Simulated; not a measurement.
# One crystal, many levels of theory: Sb2Se3 (Antimonselite)

Wanted: a ladder of band gaps for Sb2Se3 (Antimonselite), cheapest first.

Calculated with an electronic-structure code; density functionals, hybrids and G0W0, plane waves, PAW.

**Experimental background.**

- Gap 1.278 eV: optical absorption edge, E parallel to c; optical absorption; 11 K; bulk crystal (single crystal, 113 um thick) (“Excitonic and electronic transitions in Me–Sb2Se3 structures”, 2020, pmc:7372245).

- Gap 1.442 eV: direct gap from B exciton series (n=1 position plus binding energy), E perpendicular to c; exciton absorption; 11 K; bulk crystal (thin cleaved single crystal) (“Excitonic and electronic transitions in Me–Sb2Se3 structures”, 2020, pmc:7372245).

- Gap 1.34 eV: direct optical gap from Tauc plot, stoichiometric film; optical transmittance; 300 K; film (“A Novel Thermochemical Metal Halide Treatment for High-Performance Sb2Se3 Photocathodes”, 2020, pmc:7824267).

- Gap 1.191 eV: optical absorption edge, E parallel to c; optical absorption; 300 K; bulk crystal (single crystal, 113 um thick) (“Excitonic and electronic transitions in Me–Sb2Se3 structures”, 2020, pmc:7372245).

- Gap 1.22 eV: optical absorption edge, E perpendicular to c; optical absorption; 300 K; bulk crystal (single crystal, 113 um thick) (“Excitonic and electronic transitions in Me–Sb2Se3 structures”, 2020, pmc:7372245).

This is a selection; 1 further report is not listed.

Most raw output is cut from this account.

In doubt: masses and optical values from hybrid runs of this build are listed as unsure (step 11), which bears on the screening that GW takes from such a start.

## Step 1: The structure

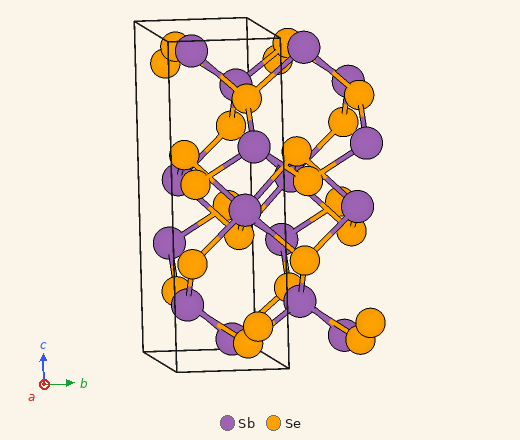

The starting structure, seen slightly off an axis (antimony purple, selenium orange). 1×2×1 cells are drawn. Bonds to atoms that aren't drawn are left out.

The cell and positions come from the Crystallography Open Database and are kept as given unless a step says otherwise. Spin-orbit coupling is left out unless a step names it. The default PAW set here is soft_2. Its files were made with PBE.

## Step 2: LDA on the 2×6×2 mesh

This step: DFT, LDA, plane waves, PAW.

File input.yaml:

```yaml
crystal:
  lattice:
    - [11.77, 0.0, 0.0]
    - [0.0, 3.962, 0.0]
    - [0.0, 0.0, 11.62]
  atoms:
    - { symbol: Sb, position: [0.0305, 0.25, 0.328] }
    - { symbol: Sb, position: [0.9695, 0.75, 0.672] }
    - { symbol: Sb, position: [0.4695, 0.75, 0.828] }
    - { symbol: Sb, position: [0.5305, 0.25, 0.172] }
    - { symbol: Sb, position: [0.1478, 0.75, 0.0397] }
    - { symbol: Sb, position: [0.8522, 0.25, 0.9603] }
    - { symbol: Sb, position: [0.3522, 0.25, 0.5397] }
    - { symbol: Sb, position: [0.6478, 0.75, 0.4603] }
    - { symbol: Se, position: [0.0534, 0.25, 0.8732] }
    - { symbol: Se, position: [0.9466, 0.75, 0.1268] }
    - { symbol: Se, position: [0.4466, 0.75, 0.3732] }
    - { symbol: Se, position: [0.5534, 0.25, 0.6268] }
    - { symbol: Se, position: [0.1302, 0.75, 0.4434] }
    - { symbol: Se, position: [0.8698, 0.25, 0.5566] }
    - { symbol: Se, position: [0.3698, 0.25, 0.9434] }
    - { symbol: Se, position: [0.6302, 0.75, 0.0566] }
    - { symbol: Se, position: [0.2132, 0.25, 0.1935] }
    - { symbol: Se, position: [0.7868, 0.75, 0.8065] }
    - { symbol: Se, position: [0.2868, 0.75, 0.6935] }
    - { symbol: Se, position: [0.7132, 0.25, 0.3065] }
kpoints:
  mp_grid: { grid: [2, 6, 2] }
  band_path:
    path:
      - [0.0, 0.0, 0.0]
      - [0.5, 0.0, 0.0]
      - [0.5, 0.5, 0.0]
      - [0.0, 0.5, 0.0]
      - [0.0, 0.0, 0.5]
      - [0.5, 0.0, 0.5]
      - [0.5, 0.5, 0.5]
      - [0.0, 0.5, 0.5]
      - [0.0, 0.0, 0.25]
    npoints: 1
hamiltonian:
  xc: lda
scf:
  occupations: { method: fixed }
  n_extra_bands: 10
output:
  eigenvalues: true
  forces: true
  stress: true
```

Run with:

```
> dft run input.yaml --threads 32 --pin off --max-ram 82944MiB --backend cuda --events-out ev --progress --plain --runs-dir out --devices 1 --max-vram 78GiB
```

The job ended after 1.7 s (1 × NVIDIA GB200 (shared by 2 runs) with 32 threads of Arm Neoverse V2, shared host; peak memory 1.3 GiB; 8.7 s of CPU time).

This step gave:

```
pressure             : -0.9713 GPa
gap                  : 0.8715 eV
valence top at       : k = (0.000, 0.000, 0.250)
conduction bottom at : k = (0.000, 0.000, 0.250)
least direct gap     : 0.8715 eV
```

The gap is direct, at (0.000, 0.000, 0.250).

## Step 3: PBEsol on the 2×6×2 mesh

This step: DFT, PBEsol, plane waves, PAW.

input.yaml: that of step 2 with these lines changed.

```diff
@@ -41,3 +41,3 @@
 hamiltonian:
-  xc: lda
+  xc: pbesol
 scf:
```

The job ended after 1.7 s (1 × NVIDIA GB200 (shared by 2 runs) with 32 threads; peak memory 1.3 GiB; 9 s of CPU time).

Numbers from this step:

* pressure: 0.4553 GPa
* gap: 0.9097 eV
* valence top at: k = (0.000, 0.000, 0.250)
* conduction bottom at: k = (0.000, 0.000, 0.250)
* least direct gap: 0.9097 eV

The gap stands +0.04 eV against LDA.

## Step 4: PBE on the 2×6×2 mesh

This step: DFT, PBE, plane waves, PAW.

input.yaml: that of step 3 with these lines changed.

```diff
@@ -30,16 +30,11 @@
     path:
-      - [0.0, 0.0, 0.0]
-      - [0.5, 0.0, 0.0]
-      - [0.5, 0.5, 0.0]
-      - [0.0, 0.5, 0.0]
-      - [0.0, 0.0, 0.5]
-      - [0.5, 0.0, 0.5]
-      - [0.5, 0.5, 0.5]
-      - [0.0, 0.5, 0.5]
-      - [0.0, 0.0, 0.25]
-    npoints: 1
+      - [[0.0, 0.0, 0.0], [0.5, 0.0, 0.0], [0.5, 0.5, 0.0], [0.0, 0.5, 0.0], [0.0, 0.0, 0.0], [0.0, 0.0, 0.5], [0.5, 0.0, 0.5], [0.5, 0.5, 0.5], [0.0, 0.5, 0.5], [0.0, 0.0, 0.5]]
+      - [[0.5, 0.0, 0.0], [0.5, 0.0, 0.5]]
+      - [[0.0, 0.5, 0.0], [0.0, 0.5, 0.5]]
+      - [[0.5, 0.5, 0.0], [0.5, 0.5, 0.5]]
+    npoints: 6
 hamiltonian:
-  xc: pbesol
+  xc: pbe
 scf:
-  occupations: { method: fixed }
+  occupations: { method: fermi_dirac, width: 0.02 }
   n_extra_bands: 10
```

Wall time 2.7 s (1 × NVIDIA GB200 (shared by 2 runs) with 32 threads); peak memory 1.4 GiB.

This step gave:

```
pressure             : 3.333 GPa
gap                  : 0.9747 eV
valence top at       : k = (0.000, 0.000, 0.250)
conduction bottom at : k = (0.000, 0.000, 0.250)
least direct gap     : 0.9747 eV
```

The gap stands +0.10 eV against LDA.

## Step 5: PBE+SOC on the 2×6×2 mesh

The many-body steps leave out spin-orbit coupling, so its effect is taken from a two-component run, with twice the bands.

This step: DFT, PBE with spin-orbit coupling, plane waves, PAW.

input.yaml: that of step 4 with these lines changed.

```diff
@@ -30,7 +30,12 @@
     path:
-      - [[0.0, 0.0, 0.0], [0.5, 0.0, 0.0], [0.5, 0.5, 0.0], [0.0, 0.5, 0.0], [0.0, 0.0, 0.0], [0.0, 0.0, 0.5], [0.5, 0.0, 0.5], [0.5, 0.5, 0.5], [0.0, 0.5, 0.5], [0.0, 0.0, 0.5]]
-      - [[0.5, 0.0, 0.0], [0.5, 0.0, 0.5]]
-      - [[0.0, 0.5, 0.0], [0.0, 0.5, 0.5]]
-      - [[0.5, 0.5, 0.0], [0.5, 0.5, 0.5]]
-    npoints: 6
+      - [0.0, 0.0, 0.0]
+      - [0.5, 0.0, 0.0]
+      - [0.5, 0.5, 0.0]
+      - [0.0, 0.5, 0.0]
+      - [0.0, 0.0, 0.5]
+      - [0.5, 0.0, 0.5]
+      - [0.5, 0.5, 0.5]
+      - [0.0, 0.5, 0.5]
+      - [0.0, 0.0, 0.25]
+    npoints: 1
 hamiltonian:
@@ -39,3 +44,6 @@
   occupations: { method: fermi_dirac, width: 0.02 }
-  n_extra_bands: 10
+  n_extra_bands: 20
+magnetization:
+  noncollinear: true
+  spin_orbit: true
 output:
```

It took 5.1 s on 1 × NVIDIA GB200 (shared by 2 runs) with 32 threads; peak memory 3 GiB.

Numbers from this step:

* pressure: 3.381 GPa
* gap: 0.8802 eV
* valence top at: k = (0.000, 0.000, 0.250)
* conduction bottom at: k = (0.000, 0.000, 0.250)
* least direct gap: 0.8802 eV

The gap stands −0.09 eV against PBE.

## Step 6: r2SCAN on the 2×6×2 mesh

The meta-GGA depends on the orbitals through the kinetic-energy density, which usually opens the gap somewhat.

This step: DFT, r2SCAN, plane waves, PAW.

input.yaml: that of step 5 with these lines changed.

```diff
@@ -41,9 +41,6 @@
 hamiltonian:
-  xc: pbe
+  xc: r2scan
 scf:
-  occupations: { method: fermi_dirac, width: 0.02 }
-  n_extra_bands: 20
-magnetization:
-  noncollinear: true
-  spin_orbit: true
+  occupations: { method: fixed }
+  n_extra_bands: 10
 output:
```

Run time: 2.2 s. Hardware: 1 × NVIDIA GB200 (shared by 2 runs) with 32 threads; peak memory 1.8 GiB.

Numbers from this step:

- pressure: 2.153 GPa
- gap: 1.226 eV
- valence top at: k = (0.000, 0.000, 0.250)
- conduction bottom at: k = (0.000, 0.000, 0.250)
- least direct gap: 1.226 eV

The gap stands +0.35 eV against LDA.

## Step 7: HSE06 on the 2×4×2 mesh

The screened hybrid is the usual rung above semilocal functionals: a quarter of exact exchange, cut off beyond a few ångström.

This step: DFT, HSE06, plane waves, PAW.

input.yaml: that of step 6 with these lines changed.

```diff
@@ -27,3 +27,3 @@
 kpoints:
-  mp_grid: { grid: [2, 6, 2] }
+  mp_grid: { grid: [2, 4, 2] }
   band_path:
@@ -41,3 +41,3 @@
 hamiltonian:
-  xc: r2scan
+  xc: hse06
 scf:
@@ -47,3 +47 @@
   eigenvalues: true
-  forces: true
-  stress: true
```

Elapsed: 29 s, on 1 × NVIDIA GB200 (shared by 2 runs) with 32 threads; peak memory 4.3 GiB; 8.5 min of CPU time.

Numbers from this step:

```yaml
gap: 1.492 eV
valence_top_at: Γ
conduction_bottom_at: k = (0.000, 0.000, 0.250)
least_direct_gap: 1.497 eV
```

The gap stands +0.62 eV against LDA, and the valence top moves to Γ.

## Step 8: PBE0 on the 2×4×2 mesh

PBE0 differs from HSE06 by long-range exchange, so the pair shows what that tail is worth.

This step: DFT, PBE0, plane waves, PAW.

input.yaml: that of step 7 with these lines changed.

```diff
@@ -41,3 +41,3 @@
 hamiltonian:
-  xc: hse06
+  xc: pbe0
 scf:
```

Run time: 35 s. Hardware: 1 × NVIDIA GB200 (shared by 2 runs) with 32 threads; peak memory 4.2 GiB.

Numbers from this step:

* gap: 2.043 eV
* valence top at: k = (0.000, 0.000, 0.250)
* conduction bottom at: k = (0.000, 0.000, 0.250)
* least direct gap: 2.043 eV

The gap stands +1.17 eV against LDA.

## Step 9: DDH-PBE0 on the 2×4×2 mesh

Here the share of exact exchange is set once to one over ε∞ of the semilocal ground state, the screening that GW applies at long range.

This step: DFT, dielectric-dependent PBE0 (fraction 1/eps_inf of PBE), plane waves, PAW.

input.yaml: that of step 8 with these lines changed.

```diff
@@ -26,2 +26,3 @@
     - { symbol: Se, position: [0.7132, 0.25, 0.3065] }
+  host: atoms
 kpoints:
@@ -41,3 +42,6 @@
 hamiltonian:
-  xc: pbe0
+  xc:
+    exchange: pbe
+    correlation: pbe
+    exx: { coeff: inverse_dielectric }
 scf:
```

The job ended after 63 s (1 × NVIDIA GB200 (shared by 2 runs) with 32 threads; peak memory 20 GiB; 18 min of CPU time).

Numbers from this step:

```
gap                     : 1.204 eV
valence top at          : k = (0.000, 0.000, 0.250)
conduction bottom at    : k = (0.000, 0.000, 0.250)
least direct gap        : 1.204 eV
exact-exchange fraction : 0.05706
```

The gap stands +0.33 eV against LDA; the share of exchange is 0.057, one over an ε∞ of 17.5.

## Step 10: G0W0@PBE, 2×4×2 mesh, 1419 empty bands, screening to 110 eV

Now the one-shot GW correction: screening in the RPA, then the self-energy of the levels asked for.

This step: G0W0 on PBE, plane waves, PAW.

input.yaml: that of step 9 with these lines changed.

```diff
@@ -26,26 +26,13 @@
     - { symbol: Se, position: [0.7132, 0.25, 0.3065] }
-  host: atoms
 kpoints:
   mp_grid: { grid: [2, 4, 2] }
-  band_path:
-    path:
-      - [0.0, 0.0, 0.0]
-      - [0.5, 0.0, 0.0]
-      - [0.5, 0.5, 0.0]
-      - [0.0, 0.5, 0.0]
-      - [0.0, 0.0, 0.5]
-      - [0.5, 0.0, 0.5]
-      - [0.5, 0.5, 0.5]
-      - [0.0, 0.5, 0.5]
-      - [0.0, 0.0, 0.25]
-    npoints: 1
 hamiltonian:
-  xc:
-    exchange: pbe
-    correlation: pbe
-    exx: { coeff: inverse_dielectric }
+  xc: pbe
 scf:
   occupations: { method: fixed }
-  n_extra_bands: 10
-output:
-  eigenvalues: true
+gw:
+  n_empty_bands: 1419
+  ecut_chi: 110.0
+  qp_bands: [v2, c2]
+  qp_kpoints: band_edges
+  screening: { model: contour_deformation }
```

Elapsed: 1.9 min, on 1 × NVIDIA GB200 (shared by 2 runs) with 32 threads; peak memory 8.8 GiB; 5.3 min of CPU time.

This step gave:

```yaml
bands_summed: 1575
rpa_eps_infinity_on_this_mesh_eigenvalues: 11.72, 17.69, 18.45
plane_waves_in_the_screening_matrix: 1449
g0w0_gap_on_the_mesh: 1.371 eV
k_of_the_valence_top: 0, 0, 0
k_of_the_conduction_bottom: 0, 0, -0.5
starting_gap_on_the_mesh: 1.029 eV
least_direct_g0w0_gap_on_the_computed_points: 1.431 eV
```

The gap on the mesh goes from 1.03 eV to 1.37 eV, a correction of +0.34 eV, though a band edge has moved to another state.

## Step 11: G0W0@HSE06, 2×4×2 mesh, 659 empty bands, screening to 66 eV

The same correction from a different start measures what one shot leaves open. Bands and cutoff are not those of the step before, so part of the change comes from them.

This step: G0W0 on HSE06, plane waves, PAW.

input.yaml: that of step 10 with these lines changed.

```diff
@@ -29,3 +29,3 @@
 hamiltonian:
-  xc: pbe
+  xc: hse06
 scf:
@@ -33,4 +33,4 @@
 gw:
-  n_empty_bands: 1419
-  ecut_chi: 110.0
+  n_empty_bands: 659
+  ecut_chi: 66
   qp_bands: [v2, c2]
```

Run time: 2.5 min. Hardware: 1 × NVIDIA GB200 (shared by 2 runs) with 32 threads; peak memory 6.9 GiB; 10 min of CPU time.

Numbers from this step:

| Item | Value |
| --- | --- |
| bands summed | 815 |
| RPA ε∞ on this mesh (eigenvalues) | 8.661, 12.88, 13.25 |
| plane waves in the screening matrix | 665 |
| G0W0 gap on the mesh | 1.489 eV |
| k of the valence top | 0, 0, 0 |
| k of the conduction bottom | 0, 0, -0.5 |
| starting gap on the mesh | 1.506 eV |
| least direct G0W0 gap on the computed points | 1.533 eV |

Against the run with 2×4×2 mesh, 1419 empty bands, screening to 110 eV on PBE, the gap moves by +0.12 eV, while the start moved by +0.48 eV.

## Step 12: G0W0@PBEsol, 2×4×2 mesh, 659 empty bands, screening to 66 eV

This step: G0W0 on PBEsol, plane waves, PAW.

input.yaml: that of step 11 with these lines changed.

```diff
@@ -29,3 +29,3 @@
 hamiltonian:
-  xc: hse06
+  xc: pbesol
 scf:
```

Elapsed: 46 s, on 1 × NVIDIA GB200 (shared by 2 runs) with 32 threads; peak memory 4.6 GiB; 2 min of CPU time.

Numbers from this step:

```
bands summed                                 : 815
RPA ε∞ on this mesh (eigenvalues)            : 12.38, 18.61, 19.39
plane waves in the screening matrix          : 665
G0W0 gap on the mesh                         : 1.302 eV
k of the valence top                         : 0, 0, 0
k of the conduction bottom                   : 0, 0, -0.5
starting gap on the mesh                     : 0.9759 eV
least direct G0W0 gap on the computed points : 1.358 eV
```

Against the run with 2×4×2 mesh, 659 empty bands, screening to 66 eV on HSE06, the gap moves by −0.19 eV, while the start moved by −0.53 eV.

## Step 13: The ladder

Times are wall times on 1 × NVIDIA GB200 (shared by 2 runs) with 32 threads of Arm Neoverse V2, shared host, good to a factor of about two. G0W0 rows are gaps on the mesh, lowered by the amount that the mesh misses the start's edges, a rough step that assumes the same correction there, and left as they are where G0W0 moved an edge. Each GW time includes its own self-consistent start, and the row with a band path holds that path's cost.

```tsv
level	mesh	empty bands, cutoff	gap (eV)	least direct gap (eV)	time
LDA	2×6×2	-	0.87	0.87	1.7 s
PBEsol	2×6×2	-	0.91	0.91	1.7 s
PBE	2×6×2	-	0.97	0.97	2.7 s
PBE+SOC	2×6×2	-	0.88	0.88	5.1 s
r2SCAN	2×6×2	-	1.23	1.23	2.2 s
HSE06	2×4×2	-	1.49	1.50	29 s
PBE0	2×4×2	-	2.04	2.04	35 s
DDH-PBE0	2×4×2	-	1.20	1.20	63 s
G0W0@PBE	2×4×2	1419, 110 eV	1.37	-	1.9 min
G0W0@HSE06	2×4×2	659, 66 eV	1.48	-	2.5 min
G0W0@PBEsol	2×4×2	659, 66 eV	1.30	-	46 s
```

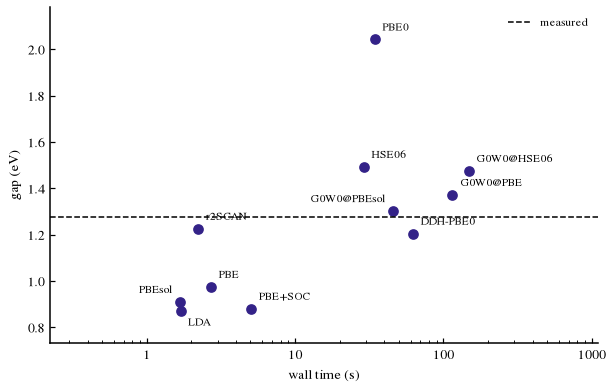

Gap against wall time for each level.

## Step 14: What came out

```
LDA              : 0.87 eV
PBEsol           : 0.91 eV
PBE              : 0.97 eV
PBE+SOC          : 0.88 eV
r2SCAN           : 1.23 eV
HSE06            : 1.49 eV
PBE0             : 2.04 eV
DDH-PBE0         : 1.20 eV
G0W0@PBE         : 1.37 eV (1575 bands)
G0W0@HSE06       : 1.48 eV (815 bands)
G0W0@PBEsol      : 1.30 eV (815 bands)
how G0W0 is read : gap on the mesh, lowered by the amount that the mesh misses the start's edges, a rough step that assumes the same correction there
known limits     : not at the basis limit; no spin-orbit coupling; coarse k mesh
```

The lowest rung within 0.25 eV of the measured gap is r2SCAN (1.13 eV with the spin-orbit change added). Of the functionals, HSE06 lies nearest G0W0@PBE (+0.12 eV), at 0.25 times its time; r2SCAN is about as near. The G0W0 values span 0.17 eV over their starting points, which themselves span 0.52 eV. The dielectric-dependent hybrid takes 0.06 of exact exchange, less than PBE0's quarter, as one over ε∞ = 17.5. PBE0 lies 0.55 eV above HSE06, from the long-range exchange that HSE06 screens away. Spin-orbit coupling changes the PBE gap by −0.09 eV; only rows marked SOC hold it. G0W0 puts an edge on another state, which the coupling can shift by another amount. The G0W0 rows differ in bands and cutoff, so their differences hold a basis part of either sign. Against experiment, by G0W0@PBE: the gap of 1.37 eV lies +0.09 eV from the measured 1.278 eV (optical, 11 K, 2020); the gap of 1.37 eV lies +0.18 eV from the measured 1.191 eV (optical, 300 K, 2020); the gap of 1.37 eV lies +0.15 eV from the measured 1.22 eV (optical, 300 K, 2020). An exciton line or allowed optical edge lies below the quasiparticle gap by the binding energy; a forbidden edge can push the onset above it. Against 1.28 eV, the median of the reports other than exciton lines (an optical edge can lie above the fundamental gap where that is forbidden), the errors run, with the spin-orbit change of −0.09 eV added to the rows that lack it: G0W0@PBE −0.001, G0W0@PBEsol −0.07, G0W0@HSE06 +0.10, HSE06 +0.12, r2SCAN −0.15, DDH-PBE0 −0.17, PBE −0.40, PBE+SOC −0.40, PBEsol −0.46, LDA −0.50, PBE0 +0.67 eV. The calculation has static nuclei and no excitons; a measured gap holds zero-point and thermal motion, which mostly lowers it. Bands and cutoff are finite, so the gap is not at the basis limit. The miss can reach some tenths of an eV and take either sign; the mesh is an error of its own. The 2×4×2 mesh is coarse for this cell (its supercell is 16 Å along the shortest edge). The RPA ε∞ on it, from the PBE start, is 11.72, 17.69 and 18.45; such meshes misread the long-range screening, most where the gap is narrow.

[Paths, hosts, dates, memory and timing lines, banners, echoed tables and standing remarks are left out of the program output.]

[Logs are printed without paths, hosts, clocks, repeated set-up lines and the standing remarks that a program may print on its own settings, such as how far it seeks lower states.]

[Runs of the session that timed out or met a known fault of the program may be left out.]

[Cells called generated may have been cut or substituted from an entry of the Crystallography Open Database or the Materials Project.]

[Hosts, paths, dates, database ids (printed as entryN), source tags and the programs' standing remarks are cut or masked in the printed files.]
